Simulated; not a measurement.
# BGeH₄ (doublet): correlated methods under varied settings at distance Ge1–B2 = 5.232 Å

What do other methods and options give for BGeH₄ (doublet) at this geometry, and how long do they take?

Computed with an electronic-structure code, Gaussian basis. Level: the settings change from run to run.

19 further runs of the same task are left out: 1 for a mislabelled method, 15 that didn't finish, 3 set aside as unsound or not needed.

## Step 1: The system

The geometry derives from a PBE0/def2-TZVP stationary point (not a proven minimum). One bond is set to the value named and the two fragments are kept rigid. No spin-orbit coupling is included. The filled d shell of Ge may be among the frozen orbitals whatever the setting's name suggests; the logs give the count.

6 atoms, charge 0, spin multiplicity 2.

Atoms are counted from 1 here; the program's logs count them from 0.

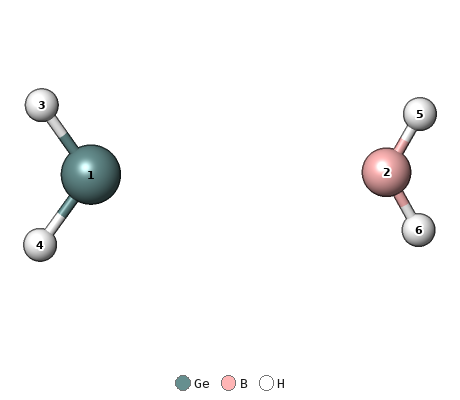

The geometry (germanium teal, boron pink, hydrogen white); atoms are numbered from 1 in the order of the file.

## Step 2: BCCD(T) on UHF/6-31G*

Input file in.yaml:

```yaml
crystal:
  periodic: [false, false, false]
  atoms:
    - {symbol: Ge, position_ang: [0.000000, 0.000000, 0.760092]}
    - {symbol: B, position_ang: [0.000000, 0.000000, -4.471908]}
    - {symbol: H, position_ang: [0.000000, 1.255258, 1.644739]}
    - {symbol: H, position_ang: [0.000000, -1.255258, 1.644739]}
    - {symbol: H, position_ang: [0.000000, 1.042369, -5.051317]}
    - {symbol: H, position_ang: [0.000000, -1.042369, -5.051317]}
basis:
  gaussian: {orbitals: "6-31G*"}
magnetization: {spin_polarized: true, initial_magnetization: 1}
correlation: {method: bccd_t, electrons: outside_noble_gas}
accuracy: high
```

Launch:

```sh
$ dft run in.yaml --threads 1 --pin off --events-out ev --progress --plain --max-ram 2393MiB
```

Output:

```text
Functional definition: HF
  name "HF"
  cite "Fock, Z. Phys. 61, 126 (1930) doi:10.1007/BF01340294"
  parent pbe
  exchange = exact_x
  correlation = 0
1021 factors; integrals over basis functions are off by at most 1.8e-8 eV
mean field evaluation 1: about -57195.3041 eV, gradient 8.9e0 eV
mean field evaluation 2: about -57195.3304 eV, gradient 8.9e0 eV
mean field evaluation 4: about -57196.2844 eV, gradient 1.3e0 eV
mean field evaluation 8: about -57196.3022 eV, gradient 7.2e-2 eV
mean field evaluation 16: about -57196.3024 eV, gradient 2.8e-8 eV
mean field evaluation 32: about -57195.3041 eV, gradient 8.9e0 eV
mean field evaluation 64: about -57196.3024 eV, gradient 1.1e-4 eV
mean field evaluation 96: about -57195.3834 eV, gradient 6.2e-3 eV
mean field evaluation 128: about -57196.0083 eV, gradient 3.1e0 eV
mean field evaluation 160: about -57196.1051 eV, gradient 4.1e-1 eV
mean field evaluation 192: about -57195.4597 eV, gradient 2.0e0 eV
mean field evaluation 224: about -57194.8358 eV, gradient 2.5e-3 eV
mean field evaluation 256: about -57194.4443 eV, gradient 2.2e-3 eV
mean field evaluation 288: about -57194.0624 eV, gradient 1.6e0 eV
mean field evaluation 320: about -57195.3771 eV, gradient 2.4e-2 eV
mean field evaluation 352: about -57194.7166 eV, gradient 5.5e-5 eV
mean field evaluation 384: about -57193.7070 eV, gradient 7.6e-1 eV
mean field evaluation 416: about -57196.1092 eV, gradient 1.7e-3 eV
mean field evaluation 448: about -57194.7165 eV, gradient 5.1e-2 eV
mean field evaluation 480: about -57193.7233 eV, gradient 3.3e-3 eV
mean field evaluation 512: about -57196.2964 eV, gradient 5.3e-1 eV
mean field evaluation 544: about -57196.1092 eV, gradient 6.5e-3 eV
mean field evaluation 576: about -57195.3573 eV, gradient 9.2e-1 eV
mean field evaluation 608: about -57193.7228 eV, gradient 1.9e-3 eV
mean field evaluation 640: about -57195.3771 eV, gradient 2.7e-8 eV
mean field evaluation 672: about -57196.3024 eV, gradient 5.7e-3 eV
mean field evaluation 704: about -57195.3497 eV, gradient 1.1e0 eV
mean field evaluation 736: about -57194.7166 eV, gradient 1.5e-2 eV
mean field evaluation 768: about -57193.7233 eV, gradient 9.2e-4 eV
mean field -57196.44429563 eV, -2101.9305587219 hartree, gradient 2.5e-8 eV, S^2 1.237076; 18 other end points of the search recorded, 0 dependent functions left out
determinant -57196.44429563 eV, -2101.9305587219 hartree, with singles and doubles -57200.65226420 eV, -2102.0851987146 hartree
determinant -57196.10924002 eV, -2101.9182456555 hartree, with singles and doubles -57200.05910056 eV, -2102.0634003531 hartree
determinant -57195.38345583 eV, -2101.8915735785 hartree, with singles and doubles -57199.66717219 eV, -2102.0489972510 hartree
determinant -57195.37711895 eV, -2101.8913407024 hartree, with singles and doubles -57199.65932666 eV, -2102.0487089332 hartree
determinant -57194.83577099 eV, -2101.8714465316 hartree, with singles and doubles -57199.23262278 eV, -2102.0330278547 hartree
determinant -57194.71662556 eV, -2101.8670680180 hartree, with singles and doubles -57199.30028755 eV, -2102.0355144892 hartree
determinant -57194.44426123 eV, -2101.8570588134 hartree, with singles and doubles -57198.58803595 eV, -2102.0093397257 hartree
determinant -57193.72326856 eV, -2101.8305628215 hartree, with singles and doubles -57198.18536140 eV, -2101.9945417088 hartree
determinant -57193.72280552 eV, -2101.8305458052 hartree, with singles and doubles -57198.18569720 eV, -2101.9945540493 hartree
15 core orbitals not correlated: weight in the atoms' cores, before any rotation towards them, 1.000 or more for the frozen orbitals, at most 0.000 for the correlated occupied ones
reference -57196.44429563 eV, -2101.9305587219 hartree; 6, 5 occupied and 37, 38 virtual orbitals, 1021 factors
second order -3.10379517 eV of doubles, -0.00000000 eV of singles
cycle   1  -4.27359243 eV  change   -1.8e-1 eV  update   3.4e-2
cycle   2  -4.25261082 eV  change    2.1e-2 eV  update   1.6e-2
cycle   3  -4.24949270 eV  change    3.1e-3 eV  update   1.0e-2
cycle   4  -4.25121635 eV  change   -1.7e-3 eV  update   7.8e-3
cycle   5  -4.25390070 eV  change   -2.7e-3 eV  update   6.1e-3
cycle   6  -4.25898343 eV  change   -5.1e-3 eV  update   4.6e-3
cycle   7  -4.26330338 eV  change   -4.3e-3 eV  update   3.1e-3
cycle   8  -4.25897859 eV  change    4.3e-3 eV  update   1.6e-3
cycle   9  -4.25714852 eV  change    1.8e-3 eV  update   5.4e-4
cycle  10  -4.25749839 eV  change   -3.5e-4 eV  update   2.3e-4
cycle  11  -4.25772403 eV  change   -2.3e-4 eV  update   1.2e-4
cycle  12  -4.25774537 eV  change   -2.1e-5 eV  update   4.5e-5
cycle  13  -4.25775328 eV  change   -7.9e-6 eV  update   2.3e-5
cycle  14  -4.25774316 eV  change    1.0e-5 eV  update   1.3e-5
cycle  15  -4.25774409 eV  change   -9.2e-7 eV  update   9.4e-6
cycle  16  -4.25774431 eV  change   -2.2e-7 eV  update   6.4e-6
cycle  17  -4.25774634 eV  change   -2.0e-6 eV  update   3.5e-6
cycle  18  -4.25774599 eV  change    3.5e-7 eV  update   2.1e-6
cycle  19  -4.25774514 eV  change    8.6e-7 eV  update   1.6e-6
cycle  20  -4.25774455 eV  change    5.9e-7 eV  update   1.2e-6
cycle  21  -4.25774447 eV  change    7.9e-8 eV  update   8.5e-7
cycle  22  -4.25774459 eV  change   -1.2e-7 eV  update   6.6e-7
cycle  23  -4.25774503 eV  change   -4.4e-7 eV  update   4.5e-7
cycle  24  -4.25774532 eV  change   -2.9e-7 eV  update   2.8e-7
cycle  25  -4.25774523 eV  change    9.2e-8 eV  update   1.6e-7
cycle  26  -4.25774546 eV  change   -2.4e-7 eV  update   1.1e-7
cycle  27  -4.25774551 eV  change   -5.1e-8 eV  update   7.9e-8
cycle  28  -4.25774557 eV  change   -5.2e-8 eV  update   8.5e-8
cycle  29  -4.25774593 eV  change   -3.7e-7 eV  update   1.7e-7
cycle  30  -4.25774591 eV  change    2.3e-8 eV  update   1.1e-7
cycle  31  -4.25774588 eV  change    2.7e-8 eV  update   7.5e-8
cycle  32  -4.25774586 eV  change    2.8e-8 eV  update   5.3e-8
cycle  33  -4.25774584 eV  change    1.8e-8 eV  update   3.1e-8
cycle  34  -4.25774583 eV  change    3.3e-9 eV  update   1.9e-8
cycle  35  -4.25774584 eV  change   -2.4e-9 eV  update   1.1e-8
cycle  36  -4.25774584 eV  change  -6.6e-10 eV  update   1.0e-8
cycle  37  -4.25774584 eV  change   -3.1e-9 eV  update   1.0e-8
cycle  38  -4.25774584 eV  change    1.0e-9 eV  update   7.0e-9
cycle  39  -4.25774584 eV  change   9.9e-10 eV  update   5.1e-9
cycle  40  -4.25774584 eV  change    1.3e-9 eV  update   2.7e-9
cycle  41  -4.25774584 eV  change   7.6e-10 eV  update   1.3e-9
cycle  42  -4.25774584 eV  change   2.9e-10 eV  update  8.9e-10
cycle  43  -4.25774584 eV  change   2.0e-10 eV  update  6.7e-10
cycle  44  -4.25774584 eV  change   5.7e-11 eV  update  4.8e-10
perturbative correction -0.08059303 eV, -0.0029617391 hartree
Total energy: -57200.78263449 eV, -2102.0899897344 hartree
```

It took 25 s on 1 thread of Arm Neoverse V1, shared host.

From the report: ⟨S²⟩ of the determinant 1.237 (pure doublet: 0.75); correlation -4.3383 eV; largest double amplitude 0.10.

## Step 3: BCCD on UHF/6-31G

in.yaml, as its differences from that of step 2:

```diff
@@ -10,5 +10,6 @@
 basis:
-  gaussian: {orbitals: "6-31G*"}
+  gaussian: {orbitals: 6-31G}
 magnetization: {spin_polarized: true, initial_magnetization: 1}
-correlation: {method: bccd_t, electrons: outside_noble_gas}
+correlation: {method: bccd, electrons: outside_noble_gas}
 accuracy: high
+output: {forces: true}
```

The command is unchanged.

Output:

```text
Functional definition: HF
  name "HF"
  cite "Fock, Z. Phys. 61, 126 (1930) doi:10.1007/BF01340294"
  parent pbe
  exchange = exact_x
  correlation = 0
832 factors; integrals over basis functions are off by at most 1.6e-8 eV
mean field evaluation 1: about -57193.5071 eV, gradient 8.0e0 eV
mean field evaluation 2: about -57193.5320 eV, gradient 8.0e0 eV
mean field evaluation 4: about -57194.3811 eV, gradient 1.3e0 eV
mean field evaluation 8: about -57194.3997 eV, gradient 6.8e-2 eV
mean field evaluation 16: about -57194.4572 eV, gradient 4.3e-1 eV
mean field evaluation 32: about -57194.3597 eV, gradient 5.1e-1 eV
mean field evaluation 64: about -57192.0295 eV, gradient 1.0e1 eV
mean field evaluation 96: about -57193.4922 eV, gradient 2.9e-8 eV
mean field evaluation 128: about -57194.1769 eV, gradient 2.9e0 eV
mean field evaluation 160: about -57194.2573 eV, gradient 3.4e-1 eV
mean field evaluation 192: about -57193.3917 eV, gradient 2.4e0 eV
mean field evaluation 224: about -57193.4921 eV, gradient 5.6e-2 eV
mean field evaluation 256: about -57194.3651 eV, gradient 1.3e0 eV
mean field evaluation 288: about -57190.6886 eV, gradient 8.2e0 eV
mean field evaluation 320: about -57194.0567 eV, gradient 3.3e0 eV
mean field evaluation 352: about -57193.4922 eV, gradient 1.7e-2 eV
mean field evaluation 384: about -57192.6634 eV, gradient 4.8e-4 eV
mean field evaluation 416: about -57193.0426 eV, gradient 5.3e0 eV
mean field evaluation 448: about -57193.3993 eV, gradient 2.4e0 eV
mean field evaluation 480: about -57192.6633 eV, gradient 2.5e-2 eV
mean field evaluation 512: about -57193.4511 eV, gradient 2.0e-1 eV
mean field evaluation 544: about -57194.3996 eV, gradient 7.2e-2 eV
mean field evaluation 576: about -57193.4549 eV, gradient 1.1e0 eV
mean field evaluation 608: about -57192.8871 eV, gradient 2.5e-3 eV
mean field evaluation 640: about -57191.8903 eV, gradient 4.3e-1 eV
mean field evaluation 672: about -57194.3998 eV, gradient 4.6e-4 eV
mean field evaluation 704: about -57194.2569 eV, gradient 5.5e-1 eV
mean field evaluation 736: about -57193.4922 eV, gradient 2.4e-3 eV
mean field evaluation 768: about -57191.8942 eV, gradient 5.0e-1 eV
mean field evaluation 800: about -57192.8508 eV, gradient 1.9e-1 eV
mean field -57194.49820805 eV, -2101.8590413224 hartree, gradient 4.6e-8 eV, S^2 1.180637; 20 other end points of the search recorded, 0 dependent functions left out
determinant -57194.49820805 eV, -2101.8590413224 hartree, with singles and doubles -57197.51880862 eV, -2101.9700463461 hartree
determinant -57194.26572707 eV, -2101.8504978042 hartree, with singles and doubles -57197.09872485 eV, -2101.9546085522 hartree
determinant -57193.49217871 eV, -2101.8220704263 hartree, with singles and doubles -57196.76160381 eV, -2101.9422195825 hartree
determinant -57193.48545210 eV, -2101.8218232279 hartree, with singles and doubles -57196.75564178 eV, -2101.9420004820 hartree
determinant -57192.96356826 eV, -2101.8026443503 hartree, with singles and doubles -57196.14208034 eV, -2101.9194525148 hartree
determinant -57192.88708745 eV, -2101.7998337327 hartree, with singles and doubles -57196.19650925 eV, -2101.9214527403 hartree
determinant -57192.66336541 eV, -2101.7916120991 hartree, with singles and doubles -57195.65378905 eV, -2101.9015081411 hartree
determinant -57191.89596495 eV, -2101.7634106525 hartree, with singles and doubles -57195.30597425 eV, -2101.8887261830 hartree
determinant -57191.89544729 eV, -2101.7633916288 hartree, with singles and doubles -57195.30555519 eV, -2101.8887107829 hartree
determinant -57194.49820805 eV, -2101.8590413224 hartree, with singles and doubles -57197.55703128 eV, -2101.9714510030 hartree
determinant -57194.26572707 eV, -2101.8504978042 hartree, with singles and doubles -57197.09895879 eV, -2101.9546171495 hartree
15 core orbitals not correlated: weight in the atoms' cores, before any rotation towards them, 0.998 or more for the frozen orbitals, at most 0.001 for the correlated occupied ones
reference -57194.49820805 eV, -2101.8590413224 hartree; 6, 5 occupied and 25, 26 virtual orbitals, 832 factors
second order -2.13377783 eV of doubles, -0.00000000 eV of singles
cycle   1  -3.12362261 eV  change   -6.5e-2 eV  update   3.0e-2
cycle   2  -3.07488116 eV  change    4.9e-2 eV  update   1.4e-2
cycle   3  -3.06116689 eV  change    1.4e-2 eV  update   6.6e-3
cycle   4  -3.06088778 eV  change    2.8e-4 eV  update   3.7e-3
cycle   5  -3.06085121 eV  change    3.7e-5 eV  update   2.5e-3
cycle   6  -3.06095856 eV  change   -1.1e-4 eV  update   2.2e-3
cycle   7  -3.06246990 eV  change   -1.5e-3 eV  update   1.9e-3
cycle   8  -3.06282032 eV  change   -3.5e-4 eV  update   1.2e-3
cycle   9  -3.06237899 eV  change    4.4e-4 eV  update   5.5e-4
cycle  10  -3.06225214 eV  change    1.3e-4 eV  update   1.7e-4
cycle  11  -3.06231677 eV  change   -6.5e-5 eV  update   5.5e-5
cycle  12  -3.06236380 eV  change   -4.7e-5 eV  update   2.2e-5
cycle  13  -3.06237189 eV  change   -8.1e-6 eV  update   8.8e-6
cycle  14  -3.06236723 eV  change    4.7e-6 eV  update   5.9e-6
cycle  15  -3.06236346 eV  change    3.8e-6 eV  update   4.6e-6
cycle  16  -3.06236259 eV  change    8.6e-7 eV  update   3.6e-6
cycle  17  -3.06236319 eV  change   -6.0e-7 eV  update   2.6e-6
cycle  18  -3.06236479 eV  change   -1.6e-6 eV  update   1.9e-6
cycle  19  -3.06236486 eV  change   -6.8e-8 eV  update   1.4e-6
cycle  20  -3.06236427 eV  change    5.9e-7 eV  update   1.1e-6
cycle  21  -3.06236433 eV  change   -6.3e-8 eV  update   8.1e-7
cycle  22  -3.06236415 eV  change    1.8e-7 eV  update   5.4e-7
cycle  23  -3.06236420 eV  change   -4.7e-8 eV  update   4.0e-7
cycle  24  -3.06236435 eV  change   -1.6e-7 eV  update   2.7e-7
cycle  25  -3.06236436 eV  change   -2.3e-9 eV  update   1.9e-7
cycle  26  -3.06236434 eV  change    1.4e-8 eV  update   1.2e-7
cycle  27  -3.06236449 eV  change   -1.4e-7 eV  update   6.5e-8
cycle  28  -3.06236429 eV  change    2.0e-7 eV  update   5.4e-8
cycle  29  -3.06236459 eV  change   -3.0e-7 eV  update   2.1e-7
cycle  30  -3.06236465 eV  change   -5.8e-8 eV  update   1.6e-7
cycle  31  -3.06236467 eV  change   -2.7e-8 eV  update   9.2e-8
cycle  32  -3.06236467 eV  change    2.1e-9 eV  update   6.4e-8
cycle  33  -3.06236466 eV  change    7.1e-9 eV  update   4.1e-8
cycle  34  -3.06236465 eV  change    1.1e-8 eV  update   3.2e-8
cycle  35  -3.06236464 eV  change    1.0e-8 eV  update   2.3e-8
cycle  36  -3.06236463 eV  change    8.5e-9 eV  update   1.9e-8
cycle  37  -3.06236463 eV  change    3.1e-9 eV  update   1.6e-8
cycle  38  -3.06236463 eV  change   -1.4e-9 eV  update   1.2e-8
cycle  39  -3.06236464 eV  change   -5.3e-9 eV  update   6.8e-9
cycle  40  -3.06236464 eV  change   -4.2e-9 eV  update   3.9e-9
cycle  41  -3.06236464 eV  change  -5.9e-10 eV  update   2.2e-9
cycle  42  -3.06236464 eV  change  -3.3e-11 eV  update   1.4e-9
cycle  43  -3.06236464 eV  change  -4.1e-11 eV  update  9.4e-10
cycle  44  -3.06236464 eV  change   2.0e-11 eV  update  5.7e-10
the calculation of the forces begins
Total energy: -57197.56057269 eV, -2101.9715811473 hartree
Atom 0 at     0.000000     0.000000     0.760092 Å, force     0.000126    -0.000000    -2.770904 eV/Å
Atom 1 at     0.000000     0.000000    -4.471908 Å, force    -0.000040     0.000000    -0.093701 eV/Å
Atom 2 at     0.000000     1.255258     1.644739 Å, force    -0.000053     0.612285     1.390185 eV/Å
Atom 3 at     0.000000    -1.255258     1.644739 Å, force    -0.000053    -0.612285     1.390185 eV/Å
Atom 4 at     0.000000     1.042369    -5.051317 Å, force     0.000010     0.412068     0.042118 eV/Å
Atom 5 at     0.000000    -1.042369    -5.051317 Å, force     0.000010    -0.412068     0.042118 eV/Å
Dipole moment:     0.000000     0.000000     0.182674 e Å
```

Wall time 23 s (1 thread of Arm Neoverse V1, shared host).

From the report: ⟨S²⟩ of the determinant 1.181 (pure doublet: 0.75); correlation -3.0624 eV; largest double amplitude 0.11.

## Step 4: CISD/def2-TZVP

in.yaml, as its differences from that of step 3:

```diff
@@ -10,6 +10,4 @@
 basis:
-  gaussian: {orbitals: 6-31G}
-magnetization: {spin_polarized: true, initial_magnetization: 1}
-correlation: {method: bccd, electrons: outside_noble_gas}
-accuracy: high
-output: {forces: true}
+  gaussian: {orbitals: def2-TZVP}
+magnetization: {spin_polarized: false, initial_magnetization: 1}
+correlation: {active_space: {ras: {orbitals: [5, 1, 82], electrons: 11, max_holes: 2, max_particles: 2}, fixed_orbitals: true}}
```

Launched as before.

Output:

```text
Functional definition: HF
  name "HF"
  cite "Fock, Z. Phys. 61, 126 (1930) doi:10.1007/BF01340294"
  parent pbe
  exchange = exact_x
  correlation = 0
717 factors; integrals over basis functions are off by at most 9.0e-4 eV
mean field evaluation 1: about -57203.3817 eV, gradient 1.2e1 eV
mean field evaluation 2: about -57203.3824 eV, gradient 1.2e1 eV
mean field evaluation 4: about -57204.4667 eV, gradient 2.3e0 eV
mean field evaluation 8: about -57204.4848 eV, gradient 9.7e-4 eV
mean field evaluation 16: about -57204.3533 eV, gradient 1.7e0 eV
mean field -57204.48484192 eV, -2102.2260433479 hartree, gradient 3.5e-6 eV, S^2 0.750000; 2 other end points of the search recorded, 0 dependent functions left out
reference -57204.48484192 eV, -2102.2260433479 hartree; 21, 20 occupied and 82, 83 virtual orbitals, 717 factors
state -57209.98748050 eV, -2102.4282615863 hartree
Total energy: -57209.98748050 eV, -2102.4282615863 hartree
```

Run time: 17 s. Hardware: 1 thread of Arm Neoverse V1, shared host; peak memory 0.34 GiB.

From the report: 124,271 determinants.

## Step 5: All runs side by side

| level | correlated | functions | energy (eV) | time |
| --- | --- | --- | --- | --- |
| BCCD(T) on UHF/6-31G* | outside noble gas | 58 | -57200.7826 | 25 s |
| BCCD on UHF/6-31G | outside noble gas | 46 | -57197.5606 | 23 s |
| CISD/def2-TZVP | outside noble gas | 103 | -57209.9875 | 17 s |

## Step 6: What came out

| quantity | value |
| --- | --- |
| runs | 3 |
| quickest | CISD/def2-TZVP, 17 s |
| slowest | BCCD(T) on UHF/6-31G*, 25 s |

Total energies in different bases, with other cores or another treatment of relativity can't be set against each other. The times lie within a factor of two.
